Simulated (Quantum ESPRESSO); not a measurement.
# Run report: MnHg, fields calculation (part 1 of 3)

The run: fields calculation of MnHg (P1, 4 atoms in the cell). Method and program: Kohn-Sham DFT of a periodic cell, PBEsol with D2, DFT+U, GBRV 1.5 PBE, spin-polarised (Quantum ESPRESSO 7.5).

The structure derives from an entry of the Crystallography Open Database.

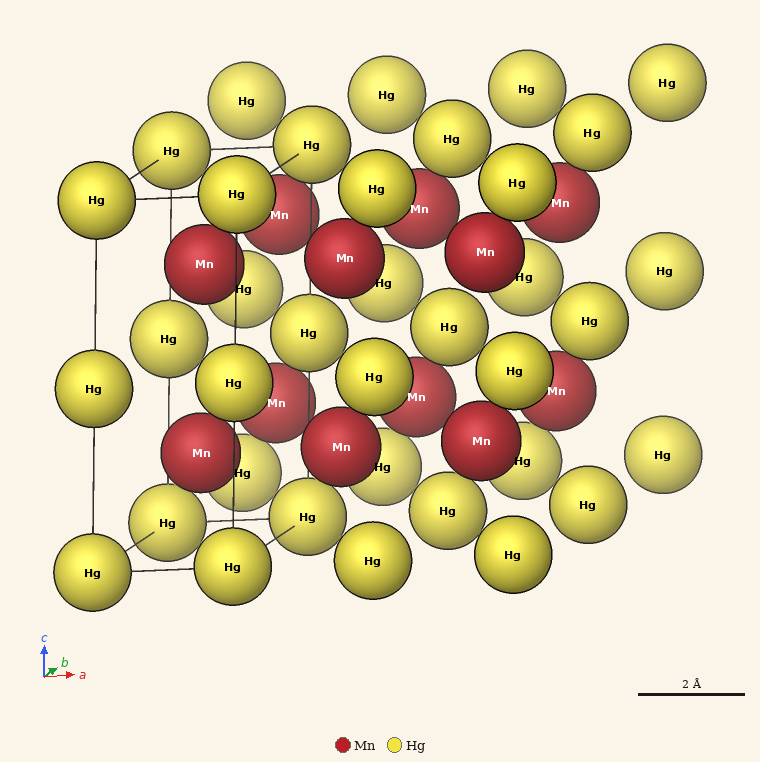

*The structure (spheres-only view of the cell of the calculation, set on other vectors, repeated 3 × 2 × 1, seen slightly off an axis). An atom can appear more than once, as a periodic image.*

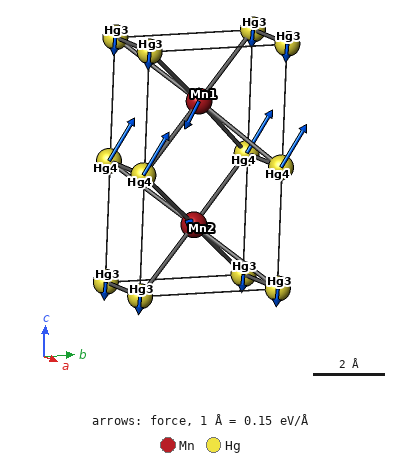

*Forces on the atoms as blue arrows (ball-and-stick view of the cell of the calculation, set on other vectors, seen slightly off an axis; atoms are numbered from 1 in the order of the input).*

The largest act on Hg4 (0.22 eV/Å); Mn1 (0.14 eV/Å); Hg3 (0.08 eV/Å). The geometry is not a stationary point of this energy.

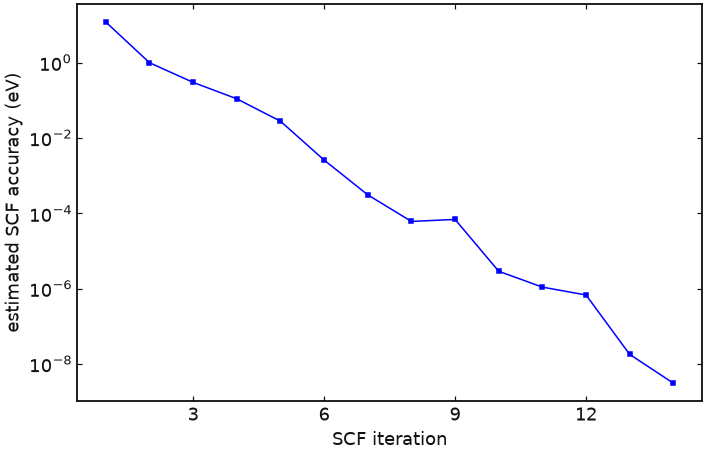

*Convergence of the self-consistent field: estimated SCF accuracy against the iteration.*

The field takes 14 iterations in all.

These pictures come from the run below.

## Input
```
&CONTROL
  calculation = 'scf'
  prefix = 'pwscf'
  outdir = './tmp'
  pseudo_dir = './pseudo'
  tprnfor = .true.
  tstress = .true.
  disk_io = 'low'
/
&SYSTEM
  ibrav = 0
  nat = 4
  ntyp = 2
  ecutwfc = 45
  ecutrho = 360
  nbnd = 40
  input_dft = 'pbesol'
  occupations = 'smearing'
  smearing = 'fd'
  degauss = 0.01469973
  nspin = 2
  starting_magnetization(1) = 0.2667
  starting_magnetization(2) = 0
  vdw_corr = 'grimme-d2'
/
&ELECTRONS
  conv_thr = 8d-10
  electron_maxstep = 120
  mixing_beta = 0.3
/
ATOMIC_SPECIES
Mn    54.9380 mn_pbe_v1.5.uspp.F.UPF
Hg   200.5920 hg_pbe_v1.uspp.F.UPF
CELL_PARAMETERS angstrom
   4.0378609100    0.2093566000   -0.0553013500
   0.2093566000    2.7312281000   -0.1619272700
  -0.1114436500   -0.3263169300    7.2241897800
ATOMIC_POSITIONS crystal
Mn     0.5025107300    0.5055445200    0.2456906200
Mn     0.5017026200    0.4962525900    0.7518063800
Hg     0.0036838900    0.9982695100    0.9987955900
Hg     0.9921027600    0.9999333800    0.5037074100
K_POINTS automatic
4 6 2 0 0 0
HUBBARD {ortho-atomic}
U Mn-3d 6.0
```

## File pp_density.in
```
&INPUTPP
  prefix = 'pwscf'
  outdir = './tmp'
  filplot = 'density.dat'
  plot_num = 0
/
&PLOT
  nfile = 1
  filepp(1) = 'density.dat'
  iflag = 3
  output_format = 6
  fileout = 'density.cube'
/
```

## File pp_potential.in
```
&INPUTPP
  prefix = 'pwscf'
  outdir = './tmp'
  filplot = 'potential.dat'
  plot_num = 11
/
&PLOT
  nfile = 1
  filepp(1) = 'potential.dat'
  iflag = 3
  output_format = 6
  fileout = 'potential.cube'
/
```

## File pp_spin.in
```
&INPUTPP
  prefix = 'pwscf'
  outdir = './tmp'
  filplot = 'spin.dat'
  plot_num = 6
/
&PLOT
  nfile = 1
  filepp(1) = 'spin.dat'
  iflag = 3
  output_format = 6
  fileout = 'spin.cube'
/
```

Run as:
```bash
OMP_NUM_THREADS=1 pw.x -in pw.in > pw.out
OMP_NUM_THREADS=1 pp.x -in pp_density.in > pp_density.out
OMP_NUM_THREADS=1 pp.x -in pp_potential.in > pp_potential.out
OMP_NUM_THREADS=1 pp.x -in pp_spin.in > pp_spin.out
```

## What the program printed
```
This program is part of the open-source Quantum ESPRESSO suite
     for quantum simulation of materials; please cite
         "P. Giannozzi et al., J. Phys.:Condens. Matter 21 395502 (2009);
         "P. Giannozzi et al., J. Phys.:Condens. Matter 29 465901 (2017);
         "P. Giannozzi et al., J. Chem. Phys. 152 154105 (2020);
          URL
     in publications or presentations arising from this work. More details at

     IMPORTANT: XC functional enforced from input :
     Exchange-correlation= PBESOL
                           (   1   4  10   8   0   0   0)
     Any further DFT definition will be discarded
     Please, verify this is what you really want

     G-vector sticks info
     --------------------
     sticks:   dense  smooth     PW     G-vecs:    dense   smooth      PW
     Sum        1129     563    179                61611    21741    3755

     Using Slab Decomposition

     bravais-lattice index     =            0
     lattice parameter (alat)  =       7.6414  a.u.
     unit-cell volume          =     534.0051 (a.u.)^3
     number of atoms/cell      =            4
     number of atomic types    =            2
     number of electrons       =        54.00
     number of Kohn-Sham states=           40
     kinetic-energy cutoff     =      45.0000  Ry
     charge density cutoff     =     360.0000  Ry
     scf convergence threshold =      8.0E-10
     mixing beta               =       0.3000
     number of iterations used =            8  plain     mixing
     Exchange-correlation= PBESOL
                           (   1   4  10   8   0   0   0)
     Hubbard projectors: ortho-atomic
     Hubbard parameters of DFT+U (Dudarev formulation) in eV:
     U(Mn-3d) =  6.0000

     Internal variables: lda_plus_u =T, lda_plus_u_kind = 0

     Internal variables: orbital_resolved =F, hub_pot_fix =F, apply_U = F

     celldm(1)=   7.641415  celldm(2)=   0.000000  celldm(3)=   0.000000
     celldm(4)=   0.000000  celldm(5)=   0.000000  celldm(6)=   0.000000

     crystal axes: (cart. coord. in units of alat)
               a(1) = (   0.998565   0.051774  -0.013676 )
               a(2) = (   0.051774   0.675434  -0.040045 )
               a(3) = (  -0.027560  -0.080698   1.786546 )

     reciprocal axes: (cart. coord. in units 2 pi/alat)
               b(1) = (  1.005561 -0.076364  0.012063 )
               b(2) = ( -0.076364  1.490304  0.066139 )
               b(3) = (  0.005986  0.032820  0.561314 )

     PseudoPot. # 1 for Mn read from file:
     mn_pbe_v1.5.uspp.F.UPF
     Pseudo is Ultrasoft + core correction, Zval = 15.0
     Generated by new atomic code, or converted to UPF format
     Using radial grid of  859 points,  6 beta functions with:
                l(1) =   0
                l(2) =   0
                l(3) =   1
                l(4) =   1
                l(5) =   2
                l(6) =   2
     Q(r) pseudized with  8 coefficients,  rinner =    0.950   0.950   0.950
                                                       0.950   0.950

     PseudoPot. # 2 for Hg read from file:
     hg_pbe_v1.uspp.F.UPF
     Pseudo is Ultrasoft + core correction, Zval = 12.0
     Generated by new atomic code, or converted to UPF format
     Using radial grid of  985 points,  6 beta functions with:
                l(1) =   0
                l(2) =   0
                l(3) =   1
                l(4) =   1
                l(5) =   2
                l(6) =   2
     Q(r) pseudized with  8 coefficients,  rinner =    2.000   2.000   2.000
                                                       2.000   2.000

     atomic species   valence    mass     pseudopotential
     Mn               15.00    54.93800     Mn( 1.00)
     Hg               12.00   200.59200     Hg( 1.00)

     Starting magnetic structure
     atomic species   magnetization
     Mn              0.267
     Hg              0.000

     No symmetry found

   Cartesian axes

     site n.     atom                  positions (alat units)
         1        Mn     tau(   1) = (   0.5211925   0.3476522   0.4118209  )
         2        Mn     tau(   2) = (   0.5059559   0.3004916   1.3164031  )
         3        Hg     tau(   3) = (   0.0278361   0.5938549   1.7443685  )
         4        Hg     tau(   4) = (   1.0285676   0.6861060   0.8462864  )

     -------------------------------------------------
     Parameters for Dispersion (Grimme-D2) Correction:
     -------------------------------------------------
       atom      VdW radius       C_6

        Mn         2.952        374.666
        Hg         3.322       1990.022

     number of k points=    28  Fermi-Dirac smearing, width (Ry)=  0.0147
                       cart. coord. in units 2pi/alat
        k(    1) = (   0.0000000   0.0000000   0.0000000), wk =   0.0208333
        k(    2) = (  -0.0029930  -0.0164100  -0.2806571), wk =   0.0208333
        k(    3) = (  -0.0127273   0.2483840   0.0110232), wk =   0.0416667
        k(    4) = (  -0.0157203   0.2319740  -0.2696339), wk =   0.0416667
        k(    5) = (  -0.0254547   0.4967680   0.0220464), wk =   0.0416667
        k(    6) = (  -0.0284476   0.4803580  -0.2586107), wk =   0.0416667
        k(    7) = (   0.0381820  -0.7451519  -0.0330695), wk =   0.0208333
        k(    8) = (   0.0351891  -0.7615619  -0.3137266), wk =   0.0208333
        k(    9) = (   0.2513904  -0.0190910   0.0030157), wk =   0.0416667
        k(   10) = (   0.2483974  -0.0355010  -0.2776413), wk =   0.0416667
        k(   11) = (   0.2386630   0.2292930   0.0140389), wk =   0.0416667
        k(   12) = (   0.2356701   0.2128830  -0.2666182), wk =   0.0416667
        k(   13) = (   0.2259357   0.4776770   0.0250621), wk =   0.0416667
        k(   14) = (   0.2229427   0.4612670  -0.2555950), wk =   0.0416667
        k(   15) = (   0.2895724  -0.7642430  -0.0300538), wk =   0.0416667
        k(   16) = (   0.2865794  -0.7806530  -0.3107109), wk =   0.0416667
        k(   17) = (   0.2768450  -0.5158590  -0.0190306), wk =   0.0416667
        k(   18) = (   0.2738521  -0.5322690  -0.2996877), wk =   0.0416667
        k(   19) = (   0.2641177  -0.2674750  -0.0080075), wk =   0.0416667
        k(   20) = (   0.2611247  -0.2838850  -0.2886645), wk =   0.0416667
        k(   21) = (  -0.5027807   0.0381820  -0.0060314), wk =   0.0208333
        k(   22) = (  -0.5057737   0.0217720  -0.2866885), wk =   0.0208333
        k(   23) = (  -0.5155081   0.2865660   0.0049917), wk =   0.0416667
        k(   24) = (  -0.5185010   0.2701560  -0.2756653), wk =   0.0416667
        k(   25) = (  -0.5282354   0.5349500   0.0160149), wk =   0.0416667
        k(   26) = (  -0.5312284   0.5185400  -0.2646421), wk =   0.0416667
        k(   27) = (  -0.4645987  -0.7069699  -0.0391010), wk =   0.0208333
        k(   28) = (  -0.4675917  -0.7233799  -0.3197580), wk =   0.0208333

     Dense  grid:    61611 G-vectors     FFT dimensions: (  48,  32,  90)

     Smooth grid:    21741 G-vectors     FFT dimensions: (  36,  24,  60)

     Check: negative core charge=   -0.000008
     Generating pointlists ...
     new r_m :   0.2799 (alat units)  2.1390 (a.u.) for type    1
     new r_m :   0.2799 (alat units)  2.1390 (a.u.) for type    2

     Initial potential from superposition of free atoms

     starting charge      52.9997, renormalised to      54.0000

     STARTING HUBBARD OCCUPATIONS:

     =================== HUBBARD OCCUPATIONS ===================
     ------------------------ ATOM    1 ------------------------
     Tr[ns(  1)] (up, down, total) =   5.00000  0.00000  5.00000
     Atomic magnetic moment for atom   1 =   5.00000
     SPIN  1
     eigenvalues:
       1.000  1.000  1.000  1.000  1.000
     eigenvectors (columns):
       1.000  0.000  0.000  0.000  0.000
       0.000  1.000  0.000  0.000  0.000
       0.000  0.000  1.000  0.000  0.000
       0.000  0.000  0.000  1.000  0.000
       0.000  0.000  0.000  0.000  1.000
     occupation matrix ns (before diag.):
       1.000  0.000  0.000  0.000  0.000
       0.000  1.000  0.000  0.000  0.000
       0.000  0.000  1.000  0.000  0.000
       0.000  0.000  0.000  1.000  0.000
       0.000  0.000  0.000  0.000  1.000
     SPIN  2
     eigenvalues:
       0.000  0.000  0.000  0.000  0.000
     eigenvectors (columns):
       1.000  0.000  0.000  0.000  0.000
       0.000  1.000  0.000  0.000  0.000
       0.000  0.000  1.000  0.000  0.000
       0.000  0.000  0.000  1.000  0.000
       0.000  0.000  0.000  0.000  1.000
     occupation matrix ns (before diag.):
       0.000  0.000  0.000  0.000  0.000
       0.000  0.000  0.000  0.000  0.000
       0.000  0.000  0.000  0.000  0.000
       0.000  0.000  0.000  0.000  0.000
       0.000  0.000  0.000  0.000  0.000
     ------------------------ ATOM    2 ------------------------
     Tr[ns(  2)] (up, down, total) =   5.00000  0.00000  5.00000
     Atomic magnetic moment for atom   2 =   5.00000
     SPIN  1
     eigenvalues:
       1.000  1.000  1.000  1.000  1.000
     eigenvectors (columns):
       1.000  0.000  0.000  0.000  0.000
       0.000  1.000  0.000  0.000  0.000
       0.000  0.000  1.000  0.000  0.000
       0.000  0.000  0.000  1.000  0.000
       0.000  0.000  0.000  0.000  1.000
     occupation matrix ns (before diag.):
       1.000  0.000  0.000  0.000  0.000
       0.000  1.000  0.000  0.000  0.000
       0.000  0.000  1.000  0.000  0.000
       0.000  0.000  0.000  1.000  0.000
       0.000  0.000  0.000  0.000  1.000
     SPIN  2
     eigenvalues:
       0.000  0.000  0.000  0.000  0.000
     eigenvectors (columns):
       1.000  0.000  0.000  0.000  0.000
       0.000  1.000  0.000  0.000  0.000
       0.000  0.000  1.000  0.000  0.000
       0.000  0.000  0.000  1.000  0.000
       0.000  0.000  0.000  0.000  1.000
     occupation matrix ns (before diag.):
       0.000  0.000  0.000  0.000  0.000
       0.000  0.000  0.000  0.000  0.000
       0.000  0.000  0.000  0.000  0.000
       0.000  0.000  0.000  0.000  0.000
       0.000  0.000  0.000  0.000  0.000

     Number of occupied Hubbard levels =   10.0000

     Atomic wfc used for Hubbard projectors are orthogonalized

     Starting wfcs are   44 randomized atomic wfcs

     Self-consistent Calculation

     iteration #  1     ecut=    45.00 Ry     beta= 0.30
     Davidson diagonalization with overlap
     ethr =  1.00E-02,  avg # of iterations =  5.3

     =================== HUBBARD OCCUPATIONS ===================
     ------------------------ ATOM    1 ------------------------
     Tr[ns(  1)] (up, down, total) =   4.88293  0.19287  5.07581
     Atomic magnetic moment for atom   1 =   4.69006
     SPIN  1
     eigenvalues:
       0.964  0.971  0.976  0.983  0.989
     eigenvectors (columns):
      -0.393  0.300  0.038  0.272  0.825
      -0.386 -0.812 -0.151  0.411 -0.018
       0.263  0.313 -0.650  0.620 -0.163
      -0.674  0.389  0.244  0.203 -0.541
       0.416 -0.037  0.703  0.576 -0.011
     occupation matrix ns (before diag.):
       0.983  0.000  0.000 -0.009  0.003
       0.000  0.972  0.005 -0.001  0.003
       0.000  0.005  0.978  0.003  0.001
      -0.009 -0.001  0.003  0.974  0.004
       0.003  0.003  0.001  0.004  0.977
     SPIN  2
     eigenvalues:
       0.018  0.030  0.038  0.053  0.054
     eigenvectors (columns):
       0.729  0.644 -0.206  0.106  0.015
       0.002  0.100  0.547  0.528 -0.642
      -0.056  0.193  0.588  0.256  0.741
      -0.682  0.675 -0.263  0.087 -0.049
       0.005  0.287  0.494 -0.798 -0.190
     occupation matrix ns (before diag.):
       0.024  0.000  0.000  0.007 -0.003
       0.000  0.049 -0.006  0.001 -0.004
       0.000 -0.006  0.047 -0.002 -0.006
       0.007  0.001 -0.002  0.025 -0.002
      -0.003 -0.004 -0.006 -0.002  0.047
     ------------------------ ATOM    2 ------------------------
     Tr[ns(  2)] (up, down, total) =   4.88002  0.19403  5.07405
     Atomic magnetic moment for atom   2 =   4.68599
     SPIN  1
     eigenvalues:
       0.963  0.970  0.976  0.983  0.988
     eigenvectors (columns):
      -0.355  0.327 -0.043 -0.272 -0.832
      -0.458 -0.770  0.130 -0.423  0.024
       0.300  0.279  0.645 -0.626  0.153
      -0.621  0.465 -0.254 -0.222  0.533
       0.434 -0.074 -0.707 -0.553  0.003
     occupation matrix ns (before diag.):
       0.983 -0.000  0.000 -0.009  0.003
      -0.000  0.971  0.005 -0.001  0.004
       0.000  0.005  0.977  0.004  0.000
      -0.009 -0.001  0.004  0.973  0.005
       0.003  0.004  0.000  0.005  0.976
     SPIN  2
     eigenvalues:
       0.018  0.030  0.039  0.052  0.055
     eigenvectors (columns):
       0.731 -0.665 -0.111 -0.078 -0.065
      -0.006 -0.025  0.597 -0.014 -0.802
      -0.045 -0.125  0.614 -0.618  0.472
      -0.681 -0.706 -0.164 -0.044 -0.094
      -0.000 -0.205  0.477  0.781  0.348
     occupation matrix ns (before diag.):
       0.024  0.001  0.000  0.006 -0.002
       0.001  0.049 -0.006  0.001 -0.005
       0.000 -0.006  0.047 -0.002 -0.004
       0.006  0.001 -0.002  0.025 -0.002
      -0.002 -0.005 -0.004 -0.002  0.048

     Number of occupied Hubbard levels =   10.1499

     total energy              =    -636.49847971 Ry
     estimated scf accuracy    <       0.88765779 Ry

     total magnetization       =     9.42 Bohr mag/cell
     absolute magnetization    =     9.59 Bohr mag/cell

     iteration #  2     ecut=    45.00 Ry     beta= 0.30
     Davidson diagonalization with overlap
     ethr =  1.64E-03,  avg # of iterations =  2.1

     total energy              =    -636.63229825 Ry
     estimated scf accuracy    <       0.07459306 Ry

     total magnetization       =     9.48 Bohr mag/cell
     absolute magnetization    =     9.68 Bohr mag/cell

     iteration #  3     ecut=    45.00 Ry     beta= 0.30
     Davidson diagonalization with overlap
     ethr =  1.38E-04,  avg # of iterations =  3.4

     negative rho (up, down):  0.000E+00 2.877E-05

     total energy              =    -636.64846526 Ry
     estimated scf accuracy    <       0.02224338 Ry

     total magnetization       =     9.50 Bohr mag/cell
     absolute magnetization    =     9.72 Bohr mag/cell

     iteration #  4     ecut=    45.00 Ry     beta= 0.30
     Davidson diagonalization with overlap
     ethr =  4.12E-05,  avg # of iterations =  2.6

     negative rho (up, down):  0.000E+00 5.280E-04

     total energy              =    -636.65292708 Ry
     estimated scf accuracy    <       0.00790992 Ry

     total magnetization       =     9.53 Bohr mag/cell
     absolute magnetization    =     9.78 Bohr mag/cell

     iteration #  5     ecut=    45.00 Ry     beta= 0.30
     Davidson diagonalization with overlap
     ethr =  1.46E-05,  avg # of iterations =  3.6

     negative rho (up, down):  0.000E+00 7.384E-04

     total energy              =    -636.65433665 Ry
     estimated scf accuracy    <       0.00204168 Ry
```

Run time: the Quantum ESPRESSO run behind this (4 atoms in its input) took 3.1 min on one thread of Intel Xeon Platinum 8259CL (Skylake/Cascade Lake). The host was shared with other jobs.
